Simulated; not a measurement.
**Si: one change and its effect**

System: Si (C2/c, 2 atoms in the cell).
Method of run A: DFT LDA, scalar-relativistic, plane waves, PAW, no spin polarisation.

The structure derives from a Materials Project entry. Text and figures count atoms from 1; the logs count them from 0 in places.

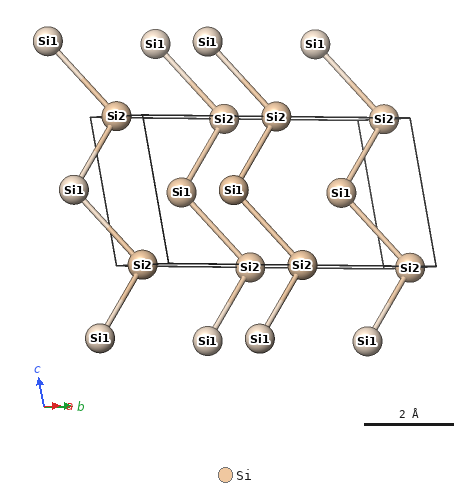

The structure as given in the input (ball-and-stick view of the cell 2 times as large as that of the calculation, set on its symmetry axes, seen at an oblique angle; neighbours outside the cell are drawn fainter; atoms are numbered from 1 in the order of the input). An atom can appear more than once, as a periodic image. Near neighbours in the periodic cell (some may lie outside the picture): Si has 2 Si at 2.29 Å.

### Input, run A
```yaml
crystal:
  lattice:
    - [-2.3824154513, 2.3824154513, 1.3052992358]
    - [2.3824154513, -2.3824154513, 1.3052992358]
    - [2.3824154513, 2.3824154513, -1.3052992358]
  atoms:
    - { symbol: Si, position: [0.2080257927, 0.7080257927, 0.4160515854] }
    - { symbol: Si, position: [0.5, 0.5, 0.0] }
basis:
  ecutwfc: 420
kpoints:
  mp_grid: { grid: [26, 26, 26] }
hamiltonian:
  xc: lda
scf:
  occupations: { method: gaussian, width: 0.15 }
output:
  forces: true
  stress: true
  eigenvalues: true
```

Command:
```bash
dft run input.yaml --threads 2 --pin off --max-ram 5120MiB --backend cpu --events-out ev --progress --plain --runs-dir out
```

Hardware: 2 threads of Oxide Virtual Turin-like (Zen 5), 32 GiB of memory available, shared host.

### Output, shortened to warnings, some set-up lines, iterations and results (run A)
```
Basis set: ecut = 420 eV, 581 PW (Γ)
Symmetry: 4 space group operations
k-points: 4578 of 17576
Initial density: superposition of atomic densities (neutral atoms: chi_scale 0, normalization atom), corrected by the library's trained network
[...]
SCF iter   1: F=—  HF=-1216.642738 eV  |F-HF|=—  |Δ(HF+E_count)|=         —  Δρ=4.88e-3  dr2=5.82e-3  ethr=1.77e-3  ⟨swp⟩=5.0  Hψ=294700  notcnv=0
SCF iter   2: F=—  HF=-1216.641079 eV  |F-HF|=—  |Δ(HF+E_count)|=   1.66e-3  Δρ=2.85e-3  dr2=2.08e-3  ethr=7.28e-5  ⟨swp⟩=1.0  Hψ=73256  notcnv=0
SCF iter   3: F=—  HF=-1216.640195 eV  |F-HF|=—  |Δ(HF+E_count)|=   8.84e-4  Δρ=3.16e-4  dr2=5.79e-5  ethr=2.60e-5  ⟨swp⟩=2.0  Hψ=54571  notcnv=0
SCF iter   4: F=—  HF=-1216.640173 eV  |F-HF|=—  |Δ(HF+E_count)|=   2.20e-5  Δρ=6.57e-5  dr2=6.81e-7  ethr=7.24e-7  ⟨swp⟩=2.2  Hψ=51280  notcnv=0
SCF iter   5: F=—  HF=-1216.640172 eV  |F-HF|=—  |Δ(HF+E_count)|=   8.22e-7  Δρ=1.84e-5  dr2=1.88e-7  ethr=8.51e-9  ⟨swp⟩=2.1  Hψ=53998  notcnv=0
SCF iter   6: F=-1216.640172 eV  HF=-1216.640172 eV  |F-HF|=9.04e-10  |Δ(HF+E_count)|=   7.43e-8  Δρ=1.59e-6  dr2=1.29e-9  ethr=1.25e-9  ⟨swp⟩=4.8  Hψ=141437  notcnv=0
SCF 1 converged in 6 iterations: F = -1216.640172 eV  dr2 = 1.29e-9
SCF converged after 6 iterations
Free energy (F): -1216.640172 eV
Harris-Foulkes:  -1216.640172 eV  (|F-HF|=9.04e-10)
Internal energy: -1216.631795 eV  (E = F + TS)
E sigma→0 (E₀):  -1216.635983 eV
Entropy (-TS):   -0.008377 eV (-4.189 meV/atom)
Fermi energy:    9.846070 eV
--- Per-component energies (eV) ---
  E_band       = 34.073399
  E_kinetic    = 84.324285
  E_local      = -8.704397  (includes V_loc(G=0)·N_el)
  E_nonlocal   = 53.982716
  E_hartree    = 3.433742
  E_xc         = -111.854046
  E_vxc        = -97.106946  (∫ρ·V_xc dr)
  E_paw        = -971.790429  (= ΣΔE_a)
  E_vpaw       = -5.289707  (= ΣTr[D̂ρ^β])
  E_aug_tail   = 0.000012  (compensation charges beyond the density's cutoff)
  E_ewald      = -266.192339
  E_core_change = 0.168661  (= ΣΔE_core)
  E_smearing   = -0.008377  (= −TS)
  E_closure    = 0.000000  (closes the sum)
  Σ components = -1216.640172   (vs F -1216.640172, Δ=0.00e0)
--- Forces (eV/Å), atoms counted from 1 ---
  atom   1  Si     1.28923035     1.28923035     0.00000000
  atom   2  Si    -1.28923035    -1.28923035     0.00000000
  max |Σ_I F_I| component: 2.22e-16 eV/Å
--- Stress (GPa, compression-positive) ---
        5.960929      -0.482071      -2.310129
       -0.482071       5.960929       2.310129
       -2.310129       2.310129       2.240465
  P = ⅓ Tr σ = 4.7208 GPa (47.208 kbar)
```

The input of run B differs as follows (lines with − go, lines with + come):
```diff
-    - { symbol: Si, position: [0.2080257927, 0.7080257927, 0.4160515854] }
+    - { symbol: Si, position: [0.25, 0.7290128964, 0.4790128964] }
```

Predict how the results change.

With the same functional and potentials, run B lies 107.8 meV per atom lower. The pressure goes from 4.72 to 0.55 GPa. The largest force goes from 1.823 to 0.595 eV/Å. The number of SCF iterations is the same.

### Output, shortened to warnings, some set-up lines, iterations and results (run B)
```
Basis set: ecut = 420 eV, 581 PW (Γ)
Symmetry: 4 space group operations
k-points: 4578 of 17576
Initial density: superposition of atomic densities (neutral atoms: chi_scale 0, normalization atom), corrected by the library's trained network
[...]
SCF iter   1: F=—  HF=-1216.858329 eV  |F-HF|=—  |Δ(HF+E_count)|=         —  Δρ=4.84e-3  dr2=5.63e-3  ethr=1.77e-3  ⟨swp⟩=5.0  Hψ=290950  notcnv=0
SCF iter   2: F=—  HF=-1216.856637 eV  |F-HF|=—  |Δ(HF+E_count)|=   1.69e-3  Δρ=2.84e-3  dr2=2.03e-3  ethr=7.04e-5  ⟨swp⟩=1.0  Hψ=73292  notcnv=0
SCF iter   3: F=—  HF=-1216.855763 eV  |F-HF|=—  |Δ(HF+E_count)|=   8.74e-4  Δρ=1.90e-4  dr2=1.69e-5  ethr=2.54e-5  ⟨swp⟩=2.0  Hψ=54523  notcnv=0
SCF iter   4: F=—  HF=-1216.855757 eV  |F-HF|=—  |Δ(HF+E_count)|=   6.26e-6  Δρ=7.87e-5  dr2=4.13e-6  ethr=2.12e-7  ⟨swp⟩=2.3  Hψ=52648  notcnv=0
SCF iter   5: F=—  HF=-1216.855755 eV  |F-HF|=—  |Δ(HF+E_count)|=   1.52e-6  Δρ=1.80e-5  dr2=1.83e-7  ethr=5.16e-8  ⟨swp⟩=2.1  Hψ=50230  notcnv=0
SCF iter   6: F=-1216.855755 eV  HF=-1216.855755 eV  |F-HF|=2.70e-9  |Δ(HF+E_count)|=   6.77e-8  Δρ=2.80e-6  dr2=3.93e-9  ethr=1.25e-9  ⟨swp⟩=4.8  Hψ=144753  notcnv=0
SCF 1 converged in 6 iterations: F = -1216.855755 eV  dr2 = 3.93e-9
SCF converged after 6 iterations
Free energy (F): -1216.855755 eV
Harris-Foulkes:  -1216.855755 eV  (|F-HF|=2.70e-9)
Internal energy: -1216.847775 eV  (E = F + TS)
E sigma→0 (E₀):  -1216.851765 eV
Entropy (-TS):   -0.007980 eV (-3.990 meV/atom)
Fermi energy:    9.838549 eV
--- Per-component energies (eV) ---
  E_band       = 34.617495
  E_kinetic    = 83.541992
  E_local      = -5.415017  (includes V_loc(G=0)·N_el)
  E_nonlocal   = 53.478293
  E_hartree    = 2.492327
  E_xc         = -111.579384
  E_vxc        = -96.779648  (∫ρ·V_xc dr)
  E_paw        = -971.669993  (= ΣΔE_a)
  E_vpaw       = -5.192813  (= ΣTr[D̂ρ^β])
  E_aug_tail   = 0.000012  (compensation charges beyond the density's cutoff)
  E_ewald      = -267.864666
  E_core_change = 0.168661  (= ΣΔE_core)
  E_smearing   = -0.007980  (= −TS)
  E_closure    = -0.000000  (closes the sum)
  Σ components = -1216.855755   (vs F -1216.855755, Δ=0.00e0)
--- Forces (eV/Å), atoms counted from 1 ---
  atom   1  Si     0.59099920     0.00000000    -0.06627371
  atom   2  Si    -0.59099920     0.00000000     0.06627371
  max |Σ_I F_I| component: 0.00e0 eV/Å
--- Stress (GPa, compression-positive) ---
        1.909410       0.000000      -1.003070
        0.000000      -0.743293       0.000000
       -1.003070       0.000000       0.470797
  P = ⅓ Tr σ = 0.5456 GPa (5.456 kbar)
```

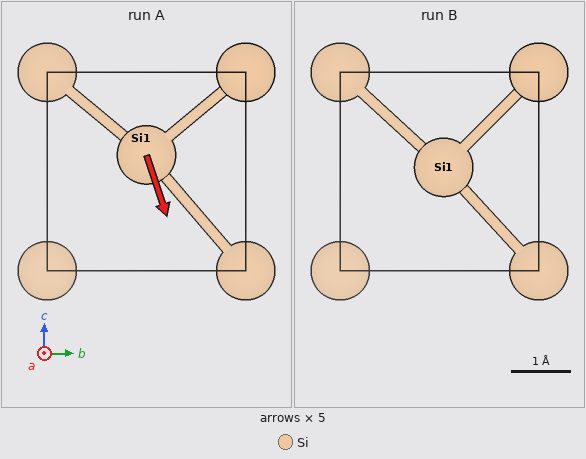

The two input geometries at one scale (ball-and-stick view of the reduced cell, along the a axis). The red arrows on the first give the shifts of the atoms relative to the cell, magnified 5 times. The largest move is that of a Si atom, 0.22 Å. The cell doesn't change. Among the contacts that change: Si–Si 2.671 → 2.472 Å, Si–Si 2.287 → 2.472 Å, Si–Si 2.671 → 2.567 Å, Si–Si 2.287 → 2.374 Å.

### The two runs side by side

```csv
quantity,run A,run B
outcome,converged,converged
free energy per atom (eV),−608.3201,−608.4279
"energy per atom, smearing taken to zero (eV)",−608.3180,−608.4259
gap on the mesh (eV),0.00,0.00
pressure (GPa),4.72,0.55
largest force (eV/Å),1.823,0.595
SCF iterations,6,6
irreducible k-points,4578,4578
plane waves at Γ,581,581
wall time (shared host),36 s,31 s
```
